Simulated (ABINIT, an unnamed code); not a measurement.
# BaS (Fm-3m): third-order response, part 2 of 3

Which lines does BaS (Fm-3m) show in Raman and infrared spectra?

ABINIT 10.8.3; DFT LDA, scalar-relativistic, plane waves, PseudoDojo norm-conserving pseudopotentials.

So far. Step 3 (Relaxation): The volume changes by -4.7 % in this run and stands -4.7 % from the first cell. The relaxed cell has a = 6.285 Å (conventional setting).

## Step 6: Linear response at Γ

The derivative of the wavefunctions by k comes first, since the response to a field is built on it; then the field and the displacements that symmetry doesn't supply are solved at q = 0. By the 2n+1 theorem the first-order wavefunctions also give third derivatives: Raman tensors and the non-linear susceptibility.

It reads the wavefunctions written in step 4.

The input, dfpt_gamma.abi:

```
ndtset 3

# common to the responses
getwfk_filepath "gso_WFK"
kptopt 2
nqpt 1
qpt 0.0 0.0 0.0
asr 0
chneut 0

# d/dk
rfelfd1 2
rfdir1 1 1 1
iscf1 -3
tolwfr1 1.0d-20

# displacements, field
rfphon2 1
rfatpol2 1 2
rfdir2 1 1 1
rfelfd2 3
getddk2 1
tolvrs2 1.0d-10
prepanl2 1
prtden2 1

# third order
optdriver3 5
getden_filepath3 "gso_DEN"
get1den3 2
get1wf3 2
getddk3 1
d3e_pert1_elfd3 1
d3e_pert1_phon3 1
d3e_pert1_atpol3 1 2
d3e_pert1_dir3 1 1 1
d3e_pert2_elfd3 1
d3e_pert2_dir3 1 1 1
d3e_pert3_elfd3 1
d3e_pert3_dir3 1 1 1
usepead3 1
tolvrs3 1.0d-10

# basis, mesh and filling
ecut 21.5
ngkpt 4 4 4
nshiftk 4
shiftk 
    0.5 0.5 0.5
    0.5 0.0 0.0
    0.0 0.5 0.0
    0.0 0.0 0.5
istwfk *1
occopt 1
nband 8
nstep 100
diemac 9.0
prtebands 0
prtgsr 0

# cell and atoms
acell 8.398720557 8.398720557 8.398720557
rprim 
    -0.7071067812 0.0 0.7071067812
    0.0 0.7071067812 0.7071067812
    -0.7071067812 0.7071067812 0.0
ntypat 2
znucl 56 16
natom 2
typat 1 2
xred 
    0.0 0.0 0.0
    0.5 0.5 0.5
pp_dirpath "./pseudo"
pseudos "Ba.upf, S.upf"
```

Started as:

```bash
$ OMP_NUM_THREADS=1 mpirun -n 2 abinit dfpt_gamma.abi > dfpt_gamma.log
```

Numbers of over 12 decimals in the logs are rounded to 6 here.

dfpt_gamma.abo, the main output file:

```text
[banners, grids, parts of the stress and lines that vanish by symmetry left out]
- input  file    -> dfpt_gamma.abi
- output file    -> dfpt_gamma.abo
- root for input  files -> dfpt_gammai
[...]
DATASET    1 : space group Fm -3 m (#225); Bravais cF (face-center cubic)
[...]
nfft =       46656          nkpt =         128
[...]
DATASET    2 : space group Fm -3 m (#225); Bravais cF (face-center cubic)
[...]
nfft =       46656          nkpt =         128
[...]
DATASET    3 : space group Fm -3 m (#225); Bravais cF (face-center cubic)
[...]
mpw =        2003          nfft =       46656          nkpt =         128
[...]
== DATASET  1 ==================================================================
[...]
cutoff_energies: {ecut:  21.5, pawecutdg:  -1.0, }
[...]
- 16.00000   6.00000  180309                  znucl, zion, pspdat
[...]
Perturbation : derivative vs k along direction   1
[...]
-ETOT  1  -14.014692812273     -1.401E+01 6.842E-02 0.000E+00
 ETOT  2  -14.032503752955     -1.781E-02 1.212E-03 0.000E+00
 ETOT  3  -14.032633277047     -1.295E-04 1.356E-05 0.000E+00
 ETOT  4  -14.032635027477     -1.750E-06 4.003E-07 0.000E+00
 ETOT  5  -14.032635057291     -2.981E-08 5.907E-09 0.000E+00
[...]
At SCF step   13   max residual=  9.99E-21 < tolwfr=  1.00E-20 =>converged.
[...]
Perturbation : derivative vs k along direction   2
[...]
-ETOT  1  -14.014692812056     -1.401E+01 6.842E-02 0.000E+00
[...]
At SCF step   13   max residual=  9.99E-21 < tolwfr=  1.00E-20 =>converged.
[...]
Perturbation : derivative vs k along direction   3
[...]
-ETOT  1  -14.014692811840     -1.401E+01 6.842E-02 0.000E+00
[...]
At SCF step   13   max residual=  9.99E-21 < tolwfr=  1.00E-20 =>converged.
[...]
1        1       1.9694104826   -0.0000000000
     1        2      -0.9847052413    0.0000000000
     1        3      -0.9847052413    0.0000000000
     2        1      -0.9847052413    0.0000000000
     2        2       1.9694104826    0.0000000000
     2        3       0.9847052413    0.0000000000
     3        1      -0.9847052413    0.0000000000
     3        2       0.9847052413    0.0000000000
     3        3       1.9694104826   -0.0000000000
[...]
== DATASET  2 ==================================================================
[...]
cutoff_energies: {ecut:  21.5, pawecutdg:  -1.0, }
[...]
Perturbation : displacement of atom   1   along direction   1
[...]
-ETOT  1   2.186472     -9.062E+02 1.827E+00 4.309E+02
[...]
At SCF step   10       vres2   =  2.47E-13 < tolvrs=  1.00E-10 =>converged.
[...]
Perturbation : displacement of atom   2   along direction   1
[...]
-ETOT  1   2.862051     -5.040E+02 1.994E+00 2.248E+03
[...]
At SCF step    9       vres2   =  1.42E-11 < tolvrs=  1.00E-10 =>converged.
[...]
Perturbation : homogeneous electric field along direction   1
[...]
-ETOT  1  -101.90153466690     -1.019E+02 2.888E+00 2.454E+04
[...]
At SCF step    9       vres2   =  6.08E-11 < tolvrs=  1.00E-10 =>converged.
[...]
Perturbation : homogeneous electric field along direction   2
[...]
-ETOT  1  -101.90153466516     -1.019E+02 2.888E+00 2.454E+04
[...]
At SCF step    9       vres2   =  6.08E-11 < tolvrs=  1.00E-10 =>converged.
[...]
Perturbation : homogeneous electric field along direction   3
[...]
-ETOT  1  -101.90153466341     -1.019E+02 2.888E+00 2.454E+04
[...]
ETOT  8  -114.90634045444     -3.114E-10 4.795E-12 2.252E-08
 ETOT  9  -114.90634045445     -8.754E-12 4.111E-14 6.081E-11
 At SCF step    9       vres2   =  6.08E-11 < tolvrs=  1.00E-10 =>converged.
[...]
Dielectric tensor, in cartesian coordinates,
[...]
1    4   1    4         5.1058655837        -0.0000000000
   1    4   2    4         0.0000000000        -0.0000000000
   1    4   3    4         0.0000000000        -0.0000000000
   2    4   1    4         0.0000000000        -0.0000000000
   2    4   2    4         5.1058655837        -0.0000000000
   2    4   3    4        -0.0000000000        -0.0000000000
   3    4   1    4         0.0000000000        -0.0000000000
   3    4   2    4        -0.0000000000        -0.0000000000
   3    4   3    4         5.1058655837        -0.0000000000
  Effective charges, in cartesian coordinates,
[...]
1    1   1    4         2.6263152331         0.0000000000
   2    1   1    4         0.0000000000         0.0000000000
   3    1   1    4        -0.0000000000         0.0000000000
   1    2   1    4        -2.5899908501         0.0000000000
   2    2   1    4        -0.0000000000         0.0000000000
[...]
Effective charges, in cartesian coordinates,
[...]
2    4   1    2        -0.0000000000         0.0000000000
   3    4   1    2         0.0000000000         0.0000000000
   1    4   2    2        -0.0000000000         0.0000000000
   2    4   2    2        -2.5899908111         0.0000000000
   3    4   2    2         0.0000000000         0.0000000000
   1    4   3    2         0.0000000000         0.0000000000
   2    4   3    2        -0.0000000000         0.0000000000
   3    4   3    2        -2.5899908111         0.0000000000
  Phonon wavevector (reduced coordinates) :  0.00000  0.00000  0.00000
 Phonon energies in Hartree :
[...]
Phonon frequencies in cm-1    :
-  1.597324E-01  1.597327E-01  1.597335E-01  1.540467E+02  1.540467E+02
-  1.540467E+02
  Phonon at Gamma, with non-analyticity in the
[...]
Phonon energies in Hartree :
[...]
Phonon frequencies in cm-1    :
-  1.597324E-01  1.597327E-01  6.887249E-01  1.540467E+02  1.540467E+02
-  2.529913E+02
  Phonon at Gamma, with non-analyticity in the
[...]
Phonon energies in Hartree :
[...]
Phonon frequencies in cm-1    :
-  1.597324E-01  1.597335E-01  6.887247E-01  1.540467E+02  1.540467E+02
-  2.529913E+02
  Phonon at Gamma, with non-analyticity in the
[...]
Phonon energies in Hartree :
[...]
Phonon frequencies in cm-1    :
-  1.597327E-01  1.597335E-01  6.887246E-01  1.540467E+02  1.540467E+02
-  2.529913E+02
[...]
== DATASET  3 ==================================================================
[...]
cutoff_energies: {ecut:  21.5, pawecutdg:  -1.0, }
[...]
1          1       -0.000000000       -0.000000000       -0.000000000
[...]
1          2       -0.000000000       -0.000000000       -0.000000000
[...]
1          3       -0.000000000       -0.000000000       -0.000000000
[...]
2          1       -0.000000000       -0.000000000       -0.000000000
[...]
2          2       -0.000000000       -0.000000000       -0.000000000
[...]
2          3       -0.000000000       -0.000000000       -0.000000000
[...]
strten2     0.0000000000E+00  0.0000000000E+00  0.0000000000E+00
           strten3     0.0000000000E+00  0.0000000000E+00  0.0000000000E+00
================================================================================
```

Read from the output:

| Item | Value |
| --- | --- |
| miss of the charge sum rule | 0.03632 e |
| largest acoustic frequency at the zone centre before the sum rule | 0.16 cm⁻¹ |
| highest optical zone-centre mode (no LO-TO term) | 154.1 cm⁻¹ |
| lowest optical zone-centre mode | 154.1 cm⁻¹ |
| mean high-frequency dielectric constant | 5.106 |
| largest Born charge in size (third of the trace) | 2.626 e |

Born charge (rows field, columns displacement), before the sum rule (e), principal values of the symmetric part by kind of site:

```tsv
atom	atoms with these values	low	middle	high	mean
Ba1	1	2.63	2.63	2.63	2.63
S2	1	-2.59	-2.59	-2.59	-2.59
```

In full for S2:

```
-2.59  0.00  0.00
 0.00 -2.59  0.00
 0.00  0.00 -2.59
```

High-frequency dielectric tensor:

```
5.11 0.00 0.00
0.00 5.11 0.00
0.00 0.00 5.11
```

The acoustic modes at Γ come out as far as 0.2 cm⁻¹ from zero, where they should vanish, a small numerical error; the Born charges miss their sum rule by 0.036 e, which is fair.

## Step 7: Zone-centre analysis

anaddb reads the merged derivatives, imposes the acoustic sum rule and charge neutrality, and adds the LO-TO term along chosen directions.

The input, anaddb.abi:

```
ddb_filepath "gamma_DDB"
output_file "anaddb.abo"
outdata_prefix "anaddb"
asr 1
chneut 1
enunit 2
eivec 1
nph1l 1
qph1l 0.0 0.0 0.0 1.0
dieflag 1
nph2l 3
qph2l 
    1.0 0.0 0.0 0.0
    0.0 0.0 1.0 0.0
    1.0 1.0 1.0 0.0
nlflag 1
ramansr 1
alphon 1
prtmbm 1
```

The input, mrgddb.in:

```
gamma_DDB
merged
3
dfpt_gammao_DS2_DDB
dfpt_gammao_DS3_DDB
gso_DDB
```

Started as:

```bash
$ mrgddb < mrgddb.in > mrgddb.log
$ OMP_NUM_THREADS=1 anaddb anaddb.abi > anaddb.log
```

anaddb.abo, the main output file:

```text
[banners, grids, parts of the stress and lines that vanish by symmetry left out]
-outvars_anaddb: echo values of input variables ----------------------

 Flags :
[...]
Dielectric Tensor and Effective Charges
[...]
Effective charge tensors after
[...]
1          1       -0.000000000       -0.000000000       -0.000000000
[...]
1          2       -0.000000000       -0.000000000       -0.000000000
[...]
1          3       -0.000000000       -0.000000000       -0.000000000
[...]
2          1       -0.000000000       -0.000000000       -0.000000000
[...]
2          2       -0.000000000       -0.000000000       -0.000000000
[...]
2          3       -0.000000000       -0.000000000       -0.000000000
[...]
Phonon wavevector (reduced coordinates) :  0.00000  0.00000  0.00000
 Phonon energies in Hartree :
[...]
Phonon energies in meV     :
-  0.000000E+00  0.000000E+00  0.000000E+00  1.909931E+01  1.909931E+01
-  1.909931E+01
 Phonon frequencies in cm-1    :
-  0.000000E+00  0.000000E+00  0.000000E+00  1.540463E+02  1.540463E+02
-  1.540463E+02
 Phonon frequencies in Thz     :
-  0.000000E+00  0.000000E+00  0.000000E+00  4.618192E+00  4.618192E+00
-  4.618192E+00
 Phonon energies in Kelvin  :
-  0.000000E+00  0.000000E+00  0.000000E+00  2.216382E+02  2.216382E+02
-  2.216382E+02
[...]
-  1  0.00000000E+00  0.00000000E+00  1.79958436E-03
-     0.00000000E+00  0.00000000E+00  0.00000000E+00
-  2  0.00000000E+00  0.00000000E+00  1.79958457E-03
-     0.00000000E+00  0.00000000E+00  0.00000000E+00
[...]
-  1  0.00000000E+00 -1.79958436E-03  0.00000000E+00
-     0.00000000E+00  0.00000000E+00  0.00000000E+00
-  2  0.00000000E+00 -1.79958457E-03  0.00000000E+00
-     0.00000000E+00  0.00000000E+00  0.00000000E+00
[...]
-  1  1.79958436E-03  0.00000000E+00  0.00000000E+00
-     0.00000000E+00  0.00000000E+00  0.00000000E+00
-  2  1.79958457E-03  0.00000000E+00  0.00000000E+00
-     0.00000000E+00  0.00000000E+00  0.00000000E+00
[...]
-  1  0.00000000E+00  0.00000000E+00  8.69594310E-04
-     0.00000000E+00  0.00000000E+00  0.00000000E+00
-  2  0.00000000E+00  0.00000000E+00 -3.72415529E-03
-     0.00000000E+00  0.00000000E+00  0.00000000E+00
[...]
-  1  0.00000000E+00  8.69594309E-04  0.00000000E+00
-     0.00000000E+00  0.00000000E+00  0.00000000E+00
-  2 -1.20865959E-07 -3.72415528E-03  0.00000000E+00
-     0.00000000E+00  0.00000000E+00  0.00000000E+00
[...]
-  1  8.69594309E-04  0.00000000E+00  0.00000000E+00
-     0.00000000E+00  0.00000000E+00  0.00000000E+00
-  2 -3.72415529E-03  1.20866887E-07  0.00000000E+00
-     0.00000000E+00  0.00000000E+00  0.00000000E+00
[...]
-     1         -0.000000     0.000000    -0.000000     0.000000
-     2         -0.000000     0.000000    -0.000000     0.000000
-     3         -0.000000     0.000000    -0.000000     0.000000
-     4         -0.000000     0.000000     3.132886     3.132886
-     5          0.000000     3.132886    -0.000000     3.132886
-     6          3.132886     0.000000    -0.000000     3.132886
[...]
-   1     Real    0.0000E+00  0.0000E+00  0.0000E+00  0.0000E+00  0.0000E+00  0.0000E+00  0.0000E+00
[...]
-   2     Real    0.0000E+00  0.0000E+00  0.0000E+00  0.0000E+00  0.0000E+00  0.0000E+00  0.0000E+00
[...]
-   3     Real    0.0000E+00  0.0000E+00  0.0000E+00  0.0000E+00  0.0000E+00  0.0000E+00  0.0000E+00
[...]
-   4     Real    0.0000E+00  0.0000E+00  1.4355E-04  0.0000E+00  0.0000E+00  0.0000E+00  1.4355E-04
[...]
-   5     Real    0.0000E+00  1.4355E-04  0.0000E+00  0.0000E+00  0.0000E+00  0.0000E+00  1.4355E-04
[...]
-   6     Real    1.4355E-04  0.0000E+00  0.0000E+00  0.0000E+00  0.0000E+00  0.0000E+00  1.4355E-04
[...]
-         0.000000000       0.000000000       0.000000000
-         0.000000000       0.000000000       0.000000000
[...]
Phonon at Gamma, with non-analyticity in the
[...]
Phonon energies in Hartree :
[...]
Phonon energies in meV     :
-  0.000000E+00  0.000000E+00  0.000000E+00  1.909931E+01  1.909931E+01
-  3.145255E+01
 Phonon frequencies in cm-1    :
-  0.000000E+00  0.000000E+00  0.000000E+00  1.540463E+02  1.540463E+02
-  2.536819E+02
 Phonon frequencies in Thz     :
-  0.000000E+00  0.000000E+00  0.000000E+00  4.618192E+00  4.618192E+00
-  7.605193E+00
 Phonon energies in Kelvin  :
-  0.000000E+00  0.000000E+00  0.000000E+00  2.216382E+02  2.216382E+02
-  3.649917E+02
[...]
-  1  0.00000000E+00  0.00000000E+00  1.79958436E-03
[...]
-  2  0.00000000E+00  0.00000000E+00  1.79958457E-03
[...]
Phonon at Gamma, with non-analyticity in the
[...]
Phonon energies in Hartree :
[...]
Phonon energies in meV     :
-  0.000000E+00  0.000000E+00  0.000000E+00  1.909931E+01  1.909931E+01
-  3.145255E+01
 Phonon frequencies in cm-1    :
-  0.000000E+00  0.000000E+00  0.000000E+00  1.540463E+02  1.540463E+02
-  2.536819E+02
 Phonon frequencies in Thz     :
-  0.000000E+00  0.000000E+00  0.000000E+00  4.618192E+00  4.618192E+00
-  7.605193E+00
 Phonon energies in Kelvin  :
-  0.000000E+00  0.000000E+00  0.000000E+00  2.216382E+02  2.216382E+02
-  3.649917E+02
[...]
Phonon at Gamma, with non-analyticity in the
[...]
Phonon energies in Hartree :
[...]
Phonon energies in meV     :
-  0.000000E+00  0.000000E+00  0.000000E+00  1.909931E+01  1.909931E+01
-  3.145255E+01
 Phonon frequencies in cm-1    :
-  0.000000E+00  0.000000E+00  0.000000E+00  1.540463E+02  1.540463E+02
-  2.536819E+02
 Phonon frequencies in Thz     :
-  0.000000E+00  0.000000E+00  0.000000E+00  4.618192E+00  4.618192E+00
-  7.605193E+00
 Phonon energies in Kelvin  :
-  0.000000E+00  0.000000E+00  0.000000E+00  2.216382E+02  2.216382E+02
-  3.649917E+02
[...]
-  1  0.00000000E+00 -1.79958435E-03  0.00000000E+00
[...]
-  2  0.00000000E+00 -1.79958453E-03  0.00000000E+00
[...]
-  1  1.79958436E-03  0.00000000E+00  0.00000000E+00
[...]
-  2  1.79958453E-03  0.00000000E+00  0.00000000E+00
[...]
-  1  1.02476837E-04  5.57219473E-04 -6.59696310E-04
[...]
-  2 -4.38870919E-04 -2.38636778E-03  2.82523870E-03
[...]
-  1  7.02586654E-04 -4.40040871E-04 -2.62545783E-04
[...]
-  2 -3.00892241E-03  1.88453457E-03  1.12438784E-03
[...]
-         0.000000000       0.000000000       0.000000000
-         0.000000000       0.000000000       0.000000000
[...]
-         0.000000000       0.000000000       0.000000000
-         0.000000000       0.000000000       0.000000000
-         0.000000000       0.000000000       0.000000000
[...]
-         0.000000000       0.000000000       0.000000000
-         0.000000000       0.000000000       0.000000000
-         0.000000000       0.000000000       0.000000000
[...]
Direction                     Dielectric constant
[...]
0.00000   0.00000   1.00000     13.84668989
   1.00000   1.00000   1.00000     13.84668989
-
```

Read from the output:

```yaml
mean_static_dielectric_constant: 13.85
highest_mode_moved_by_the_lo_to_term: 253.7 cm⁻¹
```

No LO-TO term; unit eigenvectors of the mass-weighted matrix, from anaddb's displacements. Modes at Γ, with each element's share of the kinetic energy:

```tsv
mode	frequency (cm⁻¹)	symmetry	Ba %	S %
1	0.0	acoustic	81	19
2	0.0	acoustic	81	19
3	0.0	acoustic	81	19
4	154.0	T1u	19	81
5	154.0	T1u	19	81
6	154.0	T1u	19	81
```

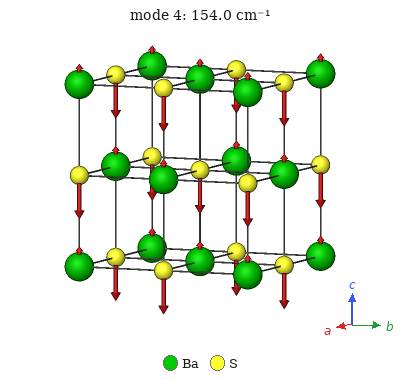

Displacement patterns of mode 4 at Γ; arrows are exaggerated. Some periodic images of atoms are drawn too.

Trace of the oscillator strength, degenerate modes summed. Lines of the infrared spectrum (strongest = 100):

```tsv
position (cm⁻¹)	lines merged	IR intensity, relative
154	3	100
```

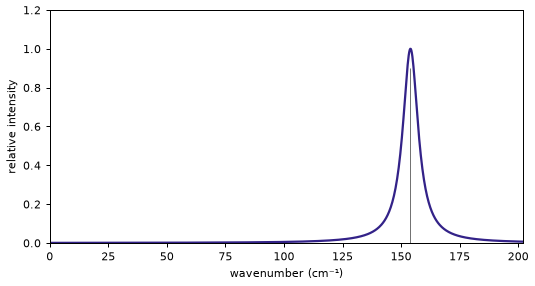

The infrared spectrum, broadened with Lorentzians of width 8 cm⁻¹; bars mark the lines.

Static dielectric tensor (ions relaxed, fixed cell):

```
13.85  0.00  0.00
 0.00 13.85  0.00
 0.00  0.00 13.85
```

The rule moves no optical mode by more than 0.1 cm⁻¹.

(Part 2 of 3 ends here.)

[Host names and launcher messages were left out of these logs when they were recorded.]

[Logs are printed without paths, hosts, clocks, repeated set-up lines and the standing remarks that a program may print on its own settings, such as how far it seeks lower states.]

[Hosts, paths, dates, database ids (printed as entryN), source tags and the programs' standing remarks are cut or masked in the printed files.]
